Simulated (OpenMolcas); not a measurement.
# W²⁺ among point charges: CASSCF levels and susceptibility

Aim: the splitting of the states of W²⁺ in the field of 6 point charges, its lowest levels with spin-orbit coupling and its magnetic susceptibility.

Method: state-averaged CASSCF, spin-orbit coupling by RASSI with atomic mean-field integrals. Code: OpenMolcas 26.06.

1 further run of the same task is left out (it didn't finish).

## Step 1: What is computed

```
Species                           : W²⁺ (tungsten, Z = 74, 72 electrons)
Basis                             : ANO-RCC-VDZP [7s6p4d2f1g], 68 functions
Scalar Hamiltonian                : DKH2, point nucleus
Inactive shells                   : 1s 2s 2p 3s 3p 3d 4s 4p 4d 4f 5s 5p
Active space                      : 4 electrons in 5 orbitals (5d)
Some configurations of this space : 5d4
Orbitals                          : optimised for each spin and parity, averaged over all roots
```

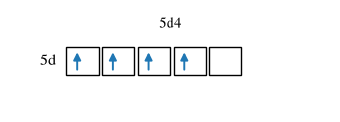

Occupation of the outer shells (arrows by Hund's rule).

The ion sits among 6 point charges of -1.5 e arranged as an octahedron (Oh), 1.75 Å from the ion. The active orbitals were held to one l.

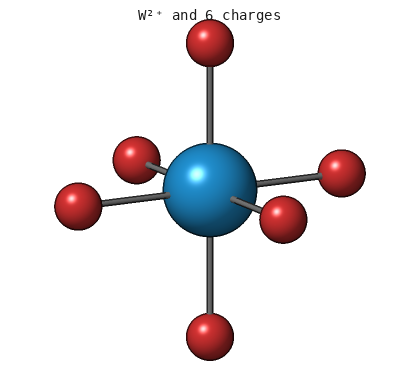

The ion and the point charges (red).

The work runs as a chain of OpenMolcas steps in one folder; each step below is one input file. Labels, J, g values, rates, χT and fits are worked out afterwards by a script from the matrices that RASSI stores. The input lists half of the charges; inversion (Group=XYZ) makes the rest.

## Step 2: One- and two-electron integrals

a.inp

```
&GATEWAY
Coord
1

W 0.0 0.0 0.0
Basis=ANO-RCC-VDZP
Group=XYZ
NoMove
AngMom=0.0 0.0 0.0
AMFI
XField
3 Angstrom 0
1.750000 0.000000 0.000000 -1.500000
0.000000 1.750000 0.000000 -1.500000
0.000000 0.000000 1.750000 -1.500000
&SEWARD
```

Output:

```text
Basis set label: W.ANO-RCC...7S6P4D2F1G.

      Electronic valence basis set:
      ------------------
      Associated Effective Charge  74.000000 au
      Associated Actual Charge     74.000000 au
      Nuclear Model: Point charge

      Shell  nPrim  nBasis  Cartesian Spherical Contaminant
         s      24       7        X
         p      21       6        X
         d      15       4                 X
         f      11       2                 X
         g       4       1                 X
                  Relativistic Douglas-Kroll-Hess integrals:
                    - DKH order of Hamiltonian: 2
                    - DKH order of Properties : 0
                  Atomic mean-field integrals
```

## Step 3: CASSCF: quintets of even parity, 5 roots

a.inp

```
&RASSCF
FileOrb=start.orb
Symmetry=1
Spin=5
nActEl=4 0 0
Inactive=15 19
Ras2=5 0
CIRoot=5 5 1
SDav=5
CIMx=300
Iter=120 100
PrWF=0.3
OrbListing=Nothing
MaxOrb=0
SupSym
1
20 4 5 6 7 8 10 11 12 13 14 16 17 18 19 20 23 24 25 26 27
0
>>> COPY $Project.JobIph JOB001
```

start.orb holds the contracted functions of the basis, ordered by shell, or the orbitals of the step before.

Output:

```text
Wave function specifications:
      -----------------------------

      Number of closed shell electrons          68
      Number of electrons in active shells       4
      Max number of holes in RAS1 space          0
      Max nr of electrons in RAS3 space          0
      Number of inactive orbitals               34
      Number of active orbitals                  5
      Number of secondary orbitals              29
      Spin quantum number                      2.0
      State symmetry                             1
Orbital specifications:
      -----------------------

      Symmetry species                           1   2
                                                ag  au
      Frozen orbitals                            0   0
      Inactive orbitals                         15  19
      Active orbitals                            5   0
      RAS1 orbitals                              0   0
      RAS2 orbitals                              5   0
      RAS3 orbitals                              0   0
      Secondary orbitals                        16  13
      Deleted orbitals                           0   0
      Number of basis functions                 36  32
      Number of CSFs                             5
      Number of root(s) required                 5
      Iter CI   SX   CI       RASSCF       Energy    max ROT     max BLB   max BLB  Level Ln srch  Step   QN
          iter iter root      energy       change     param      element    value   shift minimum  type update
 Nr of preliminary CI iterations:   1
      Total energies have been shifted. Add               -16000.00 au
        1   1    6    0  -132.16518111    0.00E+00   8.85E-02   18  24 2 -5.52E-02*  0.00   0.00    SX    NO
        2   1    6    0  -132.19681284   -3.16E-02*  2.12E-02   11  27 2 -2.99E-02*  0.00   0.00    SX    NO
        3   1    6    0  -132.19839591   -1.58E-03*  1.10E-02   11  27 2  2.44E-02*  0.00   0.00    SX    NO
        4   1    6    0  -132.19845172   -5.58E-05*  7.81E-03   13  29 2 -2.45E-02*  0.00   0.00    SX    NO
        5   1    6    0  -132.19843104    2.07E-05*  5.22E-03   11  27 2  2.51E-02*  0.00   0.49    SX   YES
        6   1    6    0  -132.19876386   -3.33E-04*  1.49E-03   13  29 2 -9.61E-03*  0.00   0.72    QN   YES
        7   1    4    0  -132.19882169   -5.78E-05*  3.48E-05   13  29 2 -5.12E-05   0.00   1.00    QN   YES
        8   1    3    0  -132.19882170   -5.30E-09  -9.41E-06   19  29 2 -7.60E-06   0.00   1.19    QN   YES
      Convergence after  8 iterations
        9   1    3    0  -132.19882170   -2.07E-10  -9.41E-06   19  25 2 -8.78E-07   0.00   1.19    QN   YES
      Natural orbitals and occupation numbers for root  1
      sym 1:   1.000000   1.000000   1.000000   1.000000   0.000000
      Natural orbitals and occupation numbers for root  2
      sym 1:   1.000000   1.000000   0.000000   1.000000   1.000000
      Natural orbitals and occupation numbers for root  3
      sym 1:   0.000000   1.000000   1.000000   1.000000   1.000000
::    RASSCF root number  1 Total energy: -16132.28594943
::    RASSCF root number  2 Total energy: -16132.28594943
::    RASSCF root number  3 Total energy: -16132.14073655
::    RASSCF root number  4 Total energy: -16132.14073655
::    RASSCF root number  5 Total energy: -16132.14073655
```

## Step 4: Reference wave functions, triplets of even parity, 45 roots

a.inp

```
&RASSCF
FileOrb=start.orb
Symmetry=1
Spin=3
nActEl=4 0 0
Inactive=15 19
Ras2=5 0
CIRoot=45 45 1
SDav=45
CIMx=300
Iter=120 100
PrWF=0.3
OrbListing=Nothing
MaxOrb=0
SupSym
1
20 4 5 6 7 8 10 11 12 13 14 16 17 18 19 20 23 24 25 26 27
0
>>> COPY $Project.JobIph JOB002
```

Output:

```text
Wave function specifications:
      -----------------------------

      Number of closed shell electrons          68
      Number of electrons in active shells       4
      Max number of holes in RAS1 space          0
      Max nr of electrons in RAS3 space          0
      Number of inactive orbitals               34
      Number of active orbitals                  5
      Number of secondary orbitals              29
      Spin quantum number                      1.0
      State symmetry                             1
Orbital specifications:
      -----------------------

      Symmetry species                           1   2
                                                ag  au
      Frozen orbitals                            0   0
      Inactive orbitals                         15  19
      Active orbitals                            5   0
      RAS1 orbitals                              0   0
      RAS2 orbitals                              5   0
      RAS3 orbitals                              0   0
      Secondary orbitals                        16  13
      Deleted orbitals                           0   0
      Number of basis functions                 36  32
      Number of CSFs                            45
      Number of root(s) required                45
      Iter CI   SX   CI       RASSCF       Energy    max ROT     max BLB   max BLB  Level Ln srch  Step   QN
          iter iter root      energy       change     param      element    value   shift minimum  type update
 Nr of preliminary CI iterations:   1
      Total energies have been shifted. Add               -16000.00 au
        1   1    5    0  -132.11093729    0.00E+00  -1.67E-02   20  27 1 -1.05E-02*  0.00   0.00    SX    NO
        2   1    6    0  -132.11139171   -4.54E-04*  5.93E-03   19  23 2 -8.77E-03*  0.00   0.00    SX    NO
        3   1    6    0  -132.11141108   -1.94E-05*  3.91E-03   10  27 2 -9.86E-03*  0.00   0.00    SX    NO
        4   1    6    0  -132.11140748    3.60E-06*  3.68E-03   10  27 2  1.06E-02*  0.00   0.00    SX    NO
        5   1    6    0  -132.11140257    4.92E-06*  2.53E-03   10  27 2 -1.11E-02*  0.00   0.49    SX   YES
        6   1    6    0  -132.11146818   -6.56E-05*  7.17E-04   10  27 2  4.55E-03*  0.00   0.71    QN   YES
        7   1    4    0  -132.11148126   -1.31E-05*  7.42E-06   15  29 2  1.63E-05   0.00   1.00    QN   YES
        8   1    3    0  -132.11148126   -3.11E-10   8.49E-07    7  23 2  1.31E-06   0.00   0.97    QN   YES
      Convergence after  8 iterations
        9   1    3    0  -132.11148126    1.82E-11   8.49E-07   10  27 2 -3.94E-07   0.00   0.97    QN   YES
      Natural orbitals and occupation numbers for root  1
      sym 1:   0.008807   1.986435   1.000114   0.999898   0.004746
      Natural orbitals and occupation numbers for root  2
      sym 1:   0.003809   1.988222   1.001817   0.998309   0.007844
      Natural orbitals and occupation numbers for root  3
      sym 1:   1.988129   0.998110   0.008034   1.002009   0.003718
::    RASSCF root number  1 Total energy: -16132.35778413
::    RASSCF root number  2 Total energy: -16132.35778413
::    RASSCF root number  3 Total energy: -16132.35778413
::    RASSCF root number  4 Total energy: -16132.22813874
::    RASSCF root number  5 Total energy: -16132.22813874
::    RASSCF root number  6 Total energy: -16132.22813874
::    RASSCF root number  7 Total energy: -16132.22783972
::    RASSCF root number  8 Total energy: -16132.22783972
::    RASSCF root number  9 Total energy: -16132.22506029
::    RASSCF root number 10 Total energy: -16132.22506029
::    RASSCF root number 11 Total energy: -16132.22506029
::    RASSCF root number 12 Total energy: -16132.21932333
::    RASSCF root number 13 Total energy: -16132.21346897
::    RASSCF root number 14 Total energy: -16132.20527283
::    RASSCF root number 15 Total energy: -16132.20527283
::    RASSCF root number 16 Total energy: -16132.17073011
::    RASSCF root number 17 Total energy: -16132.17073011
::    RASSCF root number 18 Total energy: -16132.17073011
::    RASSCF root number 19 Total energy: -16132.17062276
::    RASSCF root number 20 Total energy: -16132.17062276
::    RASSCF root number 21 Total energy: -16132.17062276
::    RASSCF root number 22 Total energy: -16132.07781971
::    RASSCF root number 23 Total energy: -16132.07781971
::    RASSCF root number 24 Total energy: -16132.07781971
::    RASSCF root number 25 Total energy: -16132.07695726
::    RASSCF root number 26 Total energy: -16132.07695726
::    RASSCF root number 27 Total energy: -16132.07695726
::    RASSCF root number 28 Total energy: -16132.07028852
::    RASSCF root number 29 Total energy: -16132.07028852
::    RASSCF root number 30 Total energy: -16132.05633792
```

## Step 5: CASSCF: singlets of even parity, 50 roots

a.inp

```
&RASSCF
FileOrb=start.orb
Symmetry=1
Spin=1
nActEl=4 0 0
Inactive=15 19
Ras2=5 0
CIRoot=50 50 1
SDav=50
CIMx=300
Iter=120 100
PrWF=0.3
OrbListing=Nothing
MaxOrb=0
SupSym
1
20 4 5 6 7 8 10 11 12 13 14 16 17 18 19 20 23 24 25 26 27
0
>>> COPY $Project.JobIph JOB003
```

Output:

```text
Wave function specifications:
      -----------------------------

      Number of closed shell electrons          68
      Number of electrons in active shells       4
      Max number of holes in RAS1 space          0
      Max nr of electrons in RAS3 space          0
      Number of inactive orbitals               34
      Number of active orbitals                  5
      Number of secondary orbitals              29
      Spin quantum number                      0.0
      State symmetry                             1
Orbital specifications:
      -----------------------

      Symmetry species                           1   2
                                                ag  au
      Frozen orbitals                            0   0
      Inactive orbitals                         15  19
      Active orbitals                            5   0
      RAS1 orbitals                              0   0
      RAS2 orbitals                              5   0
      RAS3 orbitals                              0   0
      Secondary orbitals                        16  13
      Deleted orbitals                           0   0
      Number of basis functions                 36  32
      Number of CSFs                            50
      Number of root(s) required                50
      Iter CI   SX   CI       RASSCF       Energy    max ROT     max BLB   max BLB  Level Ln srch  Step   QN
          iter iter root      energy       change     param      element    value   shift minimum  type update
 Nr of preliminary CI iterations:   1
      Total energies have been shifted. Add               -16000.00 au
        1   1    4    0  -132.06807940    0.00E+00  -6.68E-03   20  27 1 -4.33E-03*  0.00   0.00    SX    NO
        2   1    6    0  -132.06818829   -1.09E-04*  2.04E-03   19  23 2 -4.30E-03*  0.00   0.00    SX    NO
        3   1    6    0  -132.06819326   -4.96E-06*  1.36E-03   10  27 2 -4.85E-03*  0.00   0.00    SX    NO
        4   1    6    0  -132.06819232    9.39E-07*  1.27E-03   10  27 2  5.26E-03*  0.00   0.00    SX    NO
        5   1    6    0  -132.06819095    1.36E-06*  8.76E-04   10  27 2 -5.54E-03*  0.00   0.49    SX   YES
        6   1    5    0  -132.06820726   -1.63E-05*  2.52E-04   10  27 2  2.33E-03*  0.00   0.71    QN   YES
        7   1    3    0  -132.06821071   -3.45E-06* -2.45E-06   19  23 2 -4.60E-06   0.00   1.00    QN   YES
        8   1    2    0  -132.06821071   -1.46E-11   4.15E-07    7  23 2  9.11E-07   0.00   0.54    QN   YES
      Convergence after  8 iterations
        9   1    2    0  -132.06821071   -3.09E-11   4.15E-07   10  27 2 -1.44E-07   0.00   0.54    QN   YES
      Natural orbitals and occupation numbers for root  1
      sym 1:   0.713574   0.008787   0.018884   1.833013   1.425742
      Natural orbitals and occupation numbers for root  2
      sym 1:   1.957450   0.023127   0.004267   0.883875   1.131281
      Natural orbitals and occupation numbers for root  3
      sym 1:   1.895030   0.007053   0.021433   1.309697   0.766787
::    RASSCF root number  1 Total energy: -16132.32561177
::    RASSCF root number  2 Total energy: -16132.32561177
::    RASSCF root number  3 Total energy: -16132.32561177
::    RASSCF root number  4 Total energy: -16132.32217928
::    RASSCF root number  5 Total energy: -16132.32217928
::    RASSCF root number  6 Total energy: -16132.28456575
::    RASSCF root number  7 Total energy: -16132.19921503
::    RASSCF root number  8 Total energy: -16132.19921503
::    RASSCF root number  9 Total energy: -16132.19921503
::    RASSCF root number 10 Total energy: -16132.19822891
::    RASSCF root number 11 Total energy: -16132.19071699
::    RASSCF root number 12 Total energy: -16132.19071699
::    RASSCF root number 13 Total energy: -16132.19071699
::    RASSCF root number 14 Total energy: -16132.18320159
::    RASSCF root number 15 Total energy: -16132.18320159
::    RASSCF root number 16 Total energy: -16132.15526820
::    RASSCF root number 17 Total energy: -16132.13884012
::    RASSCF root number 18 Total energy: -16132.13884012
::    RASSCF root number 19 Total energy: -16132.13884012
::    RASSCF root number 20 Total energy: -16132.13117791
::    RASSCF root number 21 Total energy: -16132.13117791
::    RASSCF root number 22 Total energy: -16132.13117791
::    RASSCF root number 23 Total energy: -16132.05351277
::    RASSCF root number 24 Total energy: -16132.05351277
::    RASSCF root number 25 Total energy: -16132.05351277
::    RASSCF root number 26 Total energy: -16132.04700380
::    RASSCF root number 27 Total energy: -16132.04700380
::    RASSCF root number 28 Total energy: -16132.04398741
::    RASSCF root number 29 Total energy: -16132.02053943
::    RASSCF root number 30 Total energy: -16132.02053943
```

(Part 1 of 2 ends here.)

The OpenMolcas run behind this needed 36 s of wall time on one thread (processor not recorded).
